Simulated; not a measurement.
Single-point calculation of C2H6GaS (charge −1)

The run: single-point calculation of C2H6GaS, charge −1. Method and program: RKS HSE06-d3bj/cc-pVTZ.

Some settings of this run were made unusual or wrong on purpose. The geometry comes from this level: PBE0-D4/def2-TZVP.

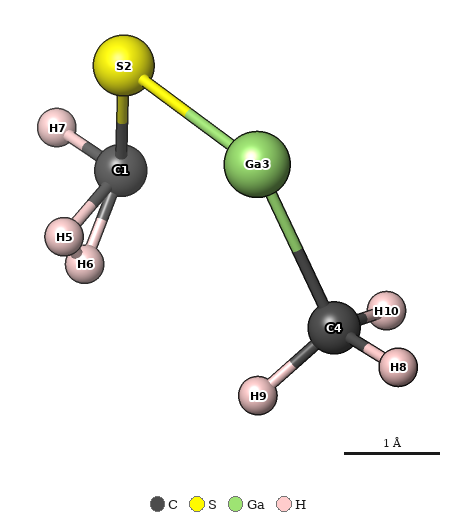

The structure as given in the input (ball-and-stick view, seen at a tilt; atoms are numbered from 1 in the order of the input). Sticks mark near contacts. Bond lengths as drawn: C–Ga 2.00 Å, C–H 1.09 to 1.12 Å, C–S 1.82 Å, Ga–S 2.23 Å and H–H 0.52 Å.

Input
```yaml
crystal:
  periodic: [false, false, false]
  atoms:
    - {symbol: C, position_ang: [-0.589852, 1.411958, -0.833079]}
    - {symbol: S, position_ang: [0.964082, 1.873324, -0.001874]}
    - {symbol: Ga, position_ang: [1.568311, -0.025679, 0.989709]}
    - {symbol: C, position_ang: [0.387950, -1.619906, 0.759375]}
    - {symbol: H, position_ang: [-1.047032, 1.397420, 0.183894]}
    - {symbol: H, position_ang: [-1.347032, 1.097420, -0.116106]}
    - {symbol: H, position_ang: [-0.948974, 2.302224, -1.350392]}
    - {symbol: H, position_ang: [0.782658, -2.491579, 1.279139]}
    - {symbol: H, position_ang: [-0.604144, -1.381531, 1.151450]}
    - {symbol: H, position_ang: [0.300391, -1.841345, -0.307419]}
basis:
  gaussian: {orbitals: cc-pVTZ, final_grid: {core_spheres: 20, valence_spheres: 16, degree: 47}, point_charges: [{charge: 2.00, position_ang: [5.317, 0.819, 0.380]}]}
total_charge: -1
hamiltonian: {xc: {name: HSE06}, dispersion: d3bj, pseudopotentials: {relativity: scalar}}
```

Run as:
```bash
dft run in.yaml --threads 2 --pin off --events-out ev --progress --plain --max-ram 32768MiB --backend cpu
```

What the program printed
```
Functional definition: HSE06
  name "HSE06"
  cite "Heyd, Scuseria & Ernzerhof, J. Chem. Phys. 118, 8207 (2003) doi:10.1063/1.1564060"
  cite "Krukau, Vydrov, Izmaylov & Scuseria, J. Chem. Phys. 125, 224106 (2006) doi:10.1063/1.2404663"
  cite "Heyd & Scuseria, J. Chem. Phys. 120, 7274 (2004) doi:10.1063/1.1668634"
  cite "Ernzerhof & Perdew, J. Chem. Phys. 109, 3313 (1998) doi:10.1063/1.476928"
  cite "Perdew, Burke & Ernzerhof, Phys. Rev. Lett. 77, 3865 (1996) doi:10.1103/PhysRevLett.77.3865"
  parent pbe
  parameter a = 0.25
  parameter omega = 0.11/bohr
  # The whole range is PBE's own exchange, as in plane waves. The composition of these papers is wPBEh.
  exchange = pbe_x - a*pbe_x_sr(omega) + a*exact_x_sr(omega)
  correlation = pbe_c
1390 factors; their error is unknown
108 factors; integrals over basis functions are off by at most 3.5e-7 eV
mean field evaluation 1: about -65808.8822 eV, gradient 4.6e1 eV
mean field evaluation 2: about -65804.7838 eV, gradient 5.8e1 eV
mean field evaluation 4: about -65813.9851 eV, gradient 3.6e0 eV
mean field evaluation 8: about -65814.0212 eV, gradient 1.3e-1 eV
mean field evaluation 16: about -65814.2092 eV, gradient 2.0e-3 eV
mean field -65814.20920466 eV, -2418.6275777979 hartree, gradient 2.6e-5 eV, S^2 0.000000; 0 other end points of the search recorded, 0 dependent functions left out
reference -65814.20924314 eV, -2418.6275792121 hartree; 33, 33 occupied and 188, 188 virtual orbitals, 1390 factors
Total energy: -65814.37486840 eV, -2418.6336658282 hartree
Relativity: scalar
```

Outcome

```csv
quantity,value
outcome,converged
total energy,−65814.3749 eV
mean-field energy,−65814.2092 eV
dispersion energy,−0.1656 eV
SCF solution under orbital rotations,stable
hardware,"2 CPU threads, shared host"
wall time,6 s (CPU time 11 s)
peak memory,0.54 GiB
```

A setting was made wrong on purpose: two atoms are placed far too close. The program still converged, but the numbers can't be taken as results for the intended system.

Hardware used: 2 threads of AMD EPYC 7R13. The machine was shared, and the program was a development build.
